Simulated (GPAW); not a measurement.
## AlFe: what the settings do to the optical spectrum

How far do the settings move the optical read-outs of AlFe?

Method: DFT, PBE, plane-wave PAW (GPAW data sets), scalar-relativistic, RPA, optical limit, in GPAW 26.7.0.

### Step 1. Set-up

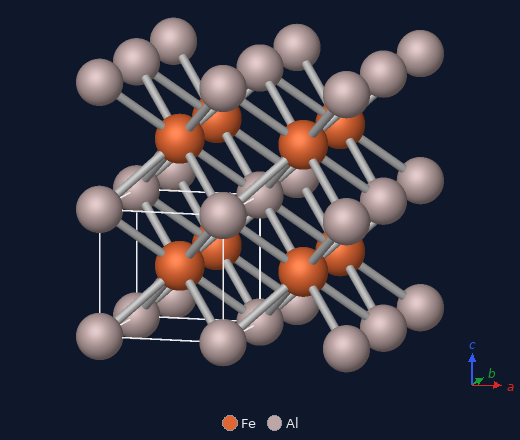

The starting structure, seen slightly off an axis (iron orange, aluminium light grey). 2×2×2 cells are drawn. Some periodic images of atoms are drawn too.

Coordinates:

```
Fe Al
1.0
     2.91000    0.00000    0.00000
     0.00000    2.91000    0.00000
     0.00000    0.00000    2.91000
Fe Al
1 1
Direct
  0.50000 0.50000 0.50000
  0.00000 0.00000 0.00000
```

### Step 2. Ground state

The self-consistent density comes first; it also tells whether there is a gap, which decides the occupations and the need for a Drude term.

This step: DFT, PBE, plane-wave PAW (GPAW data sets), scalar-relativistic, ground state (GPAW 26.7.0).

The input, gs.py:

```python
from ase import Atoms
from ase.dft.bandgap import bandgap
from gpaw import GPAW, PW, FermiDirac

atoms = Atoms(['Fe', 'Al'],
              cell=[[2.91000000, 0.00000000, 0.00000000],
                    [0.00000000, 2.91000000, 0.00000000],
                    [0.00000000, 0.00000000, 2.91000000]],
              scaled_positions=[[0.50000000, 0.50000000, 0.50000000],
                                [0.00000000, 0.00000000, 0.00000000]],
              pbc=[True, True, True])
atoms.set_initial_magnetic_moments([3.0, 0.0])
atoms.calc = GPAW(mode=PW(450), xc='PBE', kpts={'size': (8, 8, 8), 'gamma': True},
                  occupations=FermiDirac(0.05), maxiter=150, txt='gs.txt')
print('energy (eV)', atoms.get_potential_energy())
print('Fermi level (eV)', atoms.calc.get_fermi_level())
print('valence electrons', atoms.calc.get_number_of_electrons())
print('gap (eV)', bandgap(atoms.calc, output=None)[0])
print('direct gap (eV)', bandgap(atoms.calc, direct=True, output=None)[0])
print('moments', atoms.get_magnetic_moments().round(3).tolist())
atoms.calc.write('gs.gpw')
```

On the command line:

```bash
$ OMP_NUM_THREADS=1 python gs.py
```

Numbers of over 12 decimals in the logs are rounded to 6 here.

Output:

```text
__  _  _
 | _ |_)|_||  |
 |__||  | ||/\| - 26.7.0

Versions:
  Python: 3.12.14
  ASE:    3.29.0
  Numpy:  2.5.5
  Scipy:  1.18.1
  Libxc:  7.0.0

Input parameters:
  mode=PW(ecut=450.000000),
  kpts=MonkhorstPack(size=(8, 8, 8), gamma=True),
  maxiter=150,
  occupations=Occupations(name='fermi-dirac', width=0.05, fixmagmom=False),
  xc=XC(name='PBE')

Diagonalizing LCAO Hamiltonian
Converting LCAO to pw mode
[...]
|          2 |         7.075 |     1.000 |         6.639 |     1.000 |
[...]
|         11 |        24.026 |     0.000 |        23.903 |     0.000 |
|         12 |        30.446 |     0.000 |        30.405 |     0.000 |

No gap
No difference between direct/indirect transitions

--- standard output ---
energy (eV) -13.327861
Fermi level (eV) 9.117373
valence electrons 11.0
gap (eV) 0.0
direct gap (eV) 0.0
moments [-0.779, 0.03]
[key lines of the parts left out:]
Converged in 18 steps
Free energy:     -13.337816
dipole moment: (-4.969919, -4.969919, -4.969919)  # |e|*Ang
```

The job ended after 14 s (1 thread of Arm Neoverse V2, shared host; peak memory 0.13 GiB).

This step gave:

| Property | Result |
| --- | --- |
| energy | -13.33 eV |
| Fermi energy | 9.117 eV |
| electrons | 11 |
| site moments | -0.779, 0.03 μB |

There are states at the Fermi level within the smearing, so the occupations stay smeared and the carriers get a Drude term.

### Step 3. Bands for the response

At the fixed density, many empty bands are solved on the mesh of the response, since the spectrum sums over them.

This step: DFT, PBE, plane-wave PAW (GPAW data sets), scalar-relativistic, bands at fixed density (GPAW 26.7.0).

The input, nscf.py:

```python
from ase.dft.bandgap import bandgap
from gpaw import GPAW, FermiDirac

calc = GPAW('gs.gpw').fixed_density(kpts={'size': (14, 14, 14), 'gamma': True}, nbands=27, convergence={'bands': 21},
                                    occupations=FermiDirac(0.05), txt='nscf.txt')
print('gap (eV)', bandgap(calc, output=None)[0])
print('direct gap (eV)', bandgap(calc, direct=True, output=None)[0])
print('top band over the Fermi level (eV)', min(calc.get_eigenvalues(kpt=k)[20] for k in range(len(calc.get_ibz_k_points()))) - calc.get_fermi_level())
calc.write('full.gpw', mode='all')
```

On the command line:

```bash
$ OMP_NUM_THREADS=1 python nscf.py
```

Output:

```text
Diagonalizing LCAO Hamiltonian
Converting LCAO to pw mode
convergence criteria:
- Maximum integral of absolute [eigenst]ate change: 4e-08 eV^2 / valence electron
maximum number of iterations: 150

SCF iterations
|iter     |      energy | eigst |  dens |  magmom |
|iter:   1||             | +2.66 |       |  -0.7522|
|iter:   2||             | +0.99 |       |  -0.7522|
|iter:   3||             | +0.17 |       |  -0.7522|
[...]
|iter:   9||             | -7.00 |       |  -0.7522|
|iter:  10||             | -7.34 |       |  -0.7522|
|iter:  11||             | -7.75c|       |  -0.7522|
SCF steps: 11
  __  _  _
 | _ |_)|_||  |
 |__||  | ||/\| - 26.7.0

Versions:
  Python: 3.12.14
  ASE:    3.29.0
  Numpy:  2.5.5
  Scipy:  1.18.1
  Libxc:  7.0.0

Input parameters:
  mode=PW(ecut=450.000000),
  convergence={'bands': 21},
  gpts=array([15, 15, 15]),
  kpts=MonkhorstPack(size=(14, 14, 14), gamma=True),
  maxiter=150,
  nbands=27,
  occupations=Occupations(name='fermi-dirac', width=0.05, fixmagmom=False),
  parallel={},
  xc=XC(name='PBE')

--- standard output ---
gap (eV) 0.0
direct gap (eV) 0.0
top band over the Fermi level (eV) 25.809604
```

Run time: 47 s. Hardware: 1 thread; peak memory 0.21 GiB.

### Step 4. Dielectric function, RPA

Transitions between filled and empty bands, summed over the zone, give the optical response, so mesh, band count and broadening shape it.

The induced potential is part of this response.

This step: DFT, PBE, plane-wave PAW (GPAW data sets), scalar-relativistic, RPA, optical limit (GPAW 26.7.0).

The input, df.py:

```python
from gpaw.response.df import DielectricFunction

df = DielectricFunction('full.gpw', frequencies={'type': 'nonlinear', 'domega0': 0.03, 'omega2': 8},
                        ecut=50,
                        eta=0.1,
                        nbands=21,
                        rate=0.1,
                        txt='df.txt')
for direction in ['x']:
    df.get_dielectric_function(xc='RPA', direction=direction, filename=f'df_{direction}.csv')
```

On the command line:

```bash
$ OMP_NUM_THREADS=1 python df.py
```

Output:

```text
Using integrator: PointIntegrator
NonLinearFrequencyDescriptor(from 0.000 to 42.305 eV, 443 points)
Nonperiodic BCs:  [False False False]
Using integrator: PointIntegrator
NonLinearFrequencyDescriptor(from 0.000 to 42.305 eV, 443 points)
Nonperiodic BCs:  [False False False]
Using integrator: PointIntegrator

Calculating chi0 body with:
    Ground state adapter containing:
    Number of spins: 2
    Number of kpoints: 2744
    Number of irreducible kpoints: 120
    Number of completely occupied states: 3
    Number of partially occupied states: 7

[...]
Integral kind: spectral function wings

Calculating drude chi0 with:
    Number of frequency points:443
    Plasma frequency decay rate: 0.1 eV

    Ground state adapter containing:
    Number of spins: 2
    Number of kpoints: 2744
    Number of irreducible kpoints: 120
    Number of completely occupied states: 3
    Number of partially occupied states: 7

Symmetries of q_c:
    Direct symmetries (Uq -> q): 48
    Indirect symmetries (TUq -> q): 0
In total 48 allowed symmetries.

120 groups of equivalent kpoints. 95.626822% reduction.

Integral kind: intraband
Plasma frequency:
[[5.29-0.j 0.  +0.j 0.  +0.j]
 [0.  +0.j 5.29-0.j 0.  +0.j]
 [0.  +0.j 0.  +0.j 5.29-0.j]]
```

Elapsed: 7.8 s, on 1 thread; peak memory 0.23 GiB.

Numbers from this step:

```
centre of weight of the strongest loss peak in the window : 17.87 eV
```

The Im ε, E ∥ x has structure finer than the step of the table below, so its rows give means over 2 eV, whole bins alone (the curve runs from 0.305 to 25.0 eV). Peaks (eV: height): 1.6: 18.9, 4.8: 12.8, 6.1: 12.4.

Sum at mesh points, not converged in k. Table of Im ε, E ∥ x by photon energy; means over each step:

```
photon energy (eV)  Im ε, E ∥ x
                 2         12.9
                 4         6.44
                 6         9.86
                 8         5.97
                10         2.47
                12         1.21
                14        0.728
                16        0.484
                18        0.398
                20        0.338
                22        0.284
```

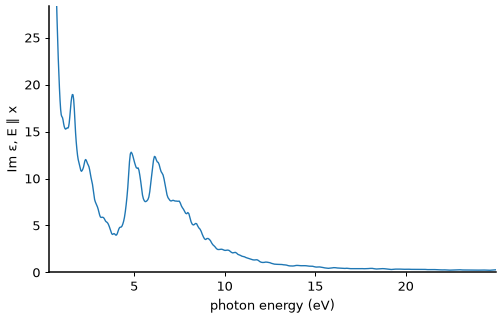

Im ε, E ∥ x against photon energy.

### Step 5. Local-field cutoff, 15 eV

Local fields come from the short-wavelength part of the response; the cutoff sets how many plane waves describe it.

df.py: that of step 4 with these lines changed.

```diff
@@ -3,3 +3,3 @@
 df = DielectricFunction('full.gpw', frequencies={'type': 'nonlinear', 'domega0': 0.03, 'omega2': 8},
-                        ecut=50,
+                        ecut=15,
                         eta=0.1,
```

On the command line:

```bash
$ OMP_NUM_THREADS=1 python df.py
```

Output:

```text
Using integrator: PointIntegrator
NonLinearFrequencyDescriptor(from 0.000 to 42.305 eV, 443 points)
Nonperiodic BCs:  [False False False]
Using integrator: PointIntegrator
NonLinearFrequencyDescriptor(from 0.000 to 42.305 eV, 443 points)
Nonperiodic BCs:  [False False False]
Using integrator: PointIntegrator

Calculating chi0 body with:
    Ground state adapter containing:
    Number of spins: 2
    Number of kpoints: 2744
    Number of irreducible kpoints: 120
    Number of completely occupied states: 3
    Number of partially occupied states: 7

[...]
Integral kind: spectral function wings

Calculating drude chi0 with:
    Number of frequency points:443
    Plasma frequency decay rate: 0.1 eV

    Ground state adapter containing:
    Number of spins: 2
    Number of kpoints: 2744
    Number of irreducible kpoints: 120
    Number of completely occupied states: 3
    Number of partially occupied states: 7

Symmetries of q_c:
    Direct symmetries (Uq -> q): 48
    Indirect symmetries (TUq -> q): 0
In total 48 allowed symmetries.

120 groups of equivalent kpoints. 95.626822% reduction.

Integral kind: intraband
Plasma frequency:
[[5.29-0.j 0.  +0.j 0.  +0.j]
 [0.  +0.j 5.29-0.j 0.  +0.j]
 [0.  +0.j 0.  +0.j 5.29-0.j]]
```

Run time: 7.5 s. Hardware: 1 thread; peak memory 0.22 GiB.

Numbers from this step:

| Property | Result |
| --- | --- |
| centre of weight of the strongest loss peak in the window | 17.98 eV |

The local-field cutoff is low, so local fields may not be converged.

The Im ε has structure finer than the step of the table below, so its rows give means over 1 eV, whole bins alone (the curve runs from 0.305 to 25.0 eV). Peaks (eV: height): base run 1.6: 18.9, 4.8: 12.8, 6.1: 12.4; local-field cutoff, 15 eV 1.6: 19.1, 4.8: 13.1, 6.1: 12.7.

The runs together. The Im ε by photon energy; means over each step:

```
photon energy (eV)  base run  local-field cutoff, 15 eV
                 1      22.6                       22.7
                 2      13.4                       13.5
                 3      7.36                       7.43
                 4      4.66                       4.74
                 5      10.5                       10.6
                 6      9.99                       10.1
                 7      8.35                       8.62
                 8      6.05                       6.16
                 9      3.70                       3.70
                10      2.37                       2.38
                11      1.74                       1.76
                12      1.19                       1.20
                13     0.864                      0.862
                14     0.717                      0.730
                15     0.611                      0.612
                16     0.473                      0.485
                17     0.414                      0.432
                18     0.403                      0.393
                19     0.363                      0.324
                20     0.341                      0.291
                21     0.322                      0.264
                22     0.276                      0.207
                23     0.269                      0.191
                24     0.249                      0.165
```

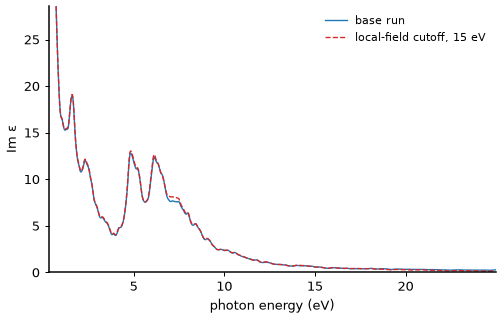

Im ε, plotted against photon energy.

The centre of weight of the strongest loss peak goes from 17.9 to 18.0 eV, at about the same cost with the bands' step included (this step alone took 7.5 s, against 7.8 s).

### Step 6. One more variant

In this try the input is made faulty on purpose, to show what that does.

df.py: that of step 5 with these lines changed.

```diff
@@ -3,4 +3,4 @@
 df = DielectricFunction('full.gpw', frequencies={'type': 'nonlinear', 'domega0': 0.03, 'omega2': 8},
-                        ecut=15,
-                        eta=0.1,
+                        ecut=50,
+                        eta=0.005,
                         nbands=21,
```

On the command line:

```bash
$ OMP_NUM_THREADS=1 python df.py
```

Output:

```text
Using integrator: PointIntegrator
NonLinearFrequencyDescriptor(from 0.000 to 42.305 eV, 443 points)
Nonperiodic BCs:  [False False False]
Using integrator: PointIntegrator
NonLinearFrequencyDescriptor(from 0.000 to 42.305 eV, 443 points)
Nonperiodic BCs:  [False False False]
Using integrator: PointIntegrator

Calculating chi0 body with:
    Ground state adapter containing:
    Number of spins: 2
    Number of kpoints: 2744
    Number of irreducible kpoints: 120
    Number of completely occupied states: 3
    Number of partially occupied states: 7

    Linear response parametrization:
    q_c: [0.0, 0.0, 0.0]
    Number of frequency points: 443
    Planewave cutoff: 50.0
    Number of bands: 21
    Number of planewaves: 19
    Broadening (eta): 0.005

Integrating chi0 body.

Symmetries of q_c:
    Direct symmetries (Uq -> q): 48
    Indirect symmetries (TUq -> q): 0
In total 48 allowed symmetries.

120 groups of equivalent kpoints. 95.626822% reduction.

Integral kind: spectral function

Calculating chi0 optical extensions with:
    Ground state adapter containing:
    Number of spins: 2
    Number of kpoints: 2744
    Number of irreducible kpoints: 120
    Number of completely occupied states: 3
    Number of partially occupied states: 7

    Linear response parametrization:
    Number of frequency points: 443
    Planewave cutoff: 50.0
    Number of bands: 21
    Number of planewaves: 19
    Broadening (eta): 0.005
Integrating chi0 head and wings.

Symmetries of q_c:
    Direct symmetries (Uq -> q): 48
    Indirect symmetries (TUq -> q): 0
In total 48 allowed symmetries.

120 groups of equivalent kpoints. 95.626822% reduction.

Integral kind: spectral function wings

Calculating drude chi0 with:
    Number of frequency points:443
    Plasma frequency decay rate: 0.1 eV

    Ground state adapter containing:
    Number of spins: 2
    Number of kpoints: 2744
    Number of irreducible kpoints: 120
    Number of completely occupied states: 3
    Number of partially occupied states: 7

Symmetries of q_c:
    Direct symmetries (Uq -> q): 48
    Indirect symmetries (TUq -> q): 0
In total 48 allowed symmetries.

120 groups of equivalent kpoints. 95.626822% reduction.

Integral kind: intraband
Plasma frequency:
[[5.29-0.j 0.  +0.j 0.  +0.j]
 [0.  +0.j 5.29-0.j 0.  +0.j]
 [0.  +0.j 0.  +0.j 5.29-0.j]]
```

Elapsed: 7.9 s, on 1 thread; peak memory 0.23 GiB.

The run finished. A setting was moved off its sound value on purpose, so it serves as a test and not as the result.

The fault put into the input: a broadening far under the mesh's level spacing.

The base run's input doesn't have this fault.

The centre of weight of the strongest loss peak goes from 17.9 to 17.8 eV, at about the same cost with the bands' step included (this step alone took 7.9 s, against 7.8 s). The lines are 0.005 eV wide here and 0.1 eV there, which moves peaks by itself.

(Part 1 of 2 ends here.)

[Machine, clock and banner lines and Python warnings are left out of the logs.]

[Logs are printed without paths, hosts, clocks, repeated set-up lines and the standing remarks that a program may print on its own settings, such as how far it seeks lower states.]

[Hosts, paths, dates, database ids (printed as entryN), source tags and the programs' standing remarks are cut or masked in the printed files.]
